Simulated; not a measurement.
# HfS₂: infrared lines

HfS₂ (space group P3̄m1, No. 164), a = 3.650 Å and c = 6.855 Å. The modes were computed with PBE, with spin–orbit coupling by linear response (a plane-wave cutoff of 600 eV and 9 × 9 × 4 k-points), at the computed lattice constants. Each line is drawn with a width of 10 cm⁻¹, chosen for the plot; the lines are those of transverse modes, and the longitudinal ones of polar modes lie higher.

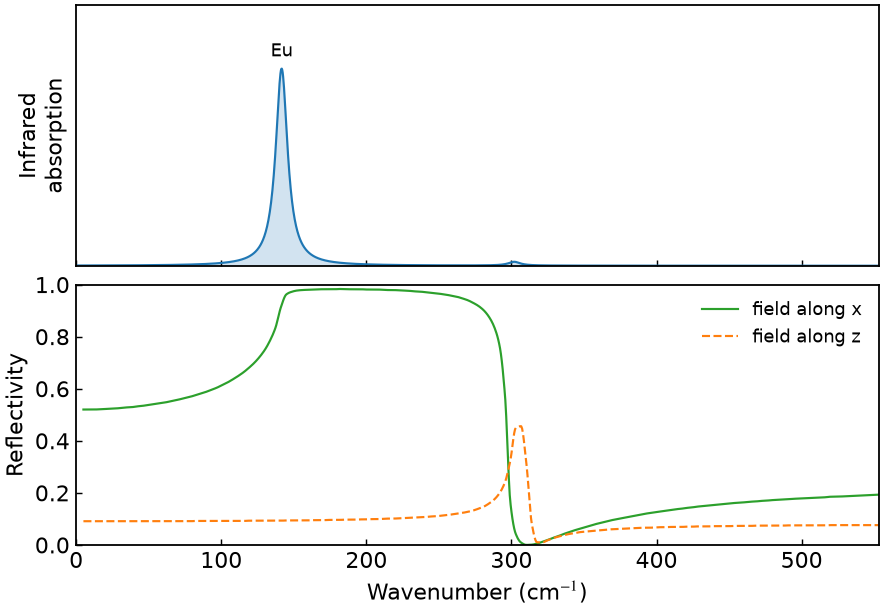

The primitive cell has three atoms, so there are 6 optical modes at the zone centre; they fall on four frequencies. The strongest infrared line is the Eu one at 141.6 cm⁻¹. With the field along x more than 80 % of the light is reflected from about 135 to 290 cm⁻¹: the reststrahlen band. The reflectivity treats each mode as an oscillator whose damping is assumed to be 2 % of its frequency.

| frequency (cm⁻¹) | modes | symmetry | infrared (strongest = 100) |
| --- | --- | --- | --- |
| 141.6 | 2 | Eu | 100 |
| 249.4 | 2 | Eg | 0 |
| 301.9 | 1 | A2u | 1.9 |
| 314.4 | 1 | A1g | 0 |

Its layers are held together partly by dispersion forces, which PBE leaves out, so spacings and soft modes between them are uncertain.

The run (DFPT phonons, PBE, spin-orbit, HfS2, 3 atoms, k-mesh 9×9×4, cutoff 600 eV) took 6.1 min on 4 threads of AMD EPYC 9R14 (Zen 4), shared host.
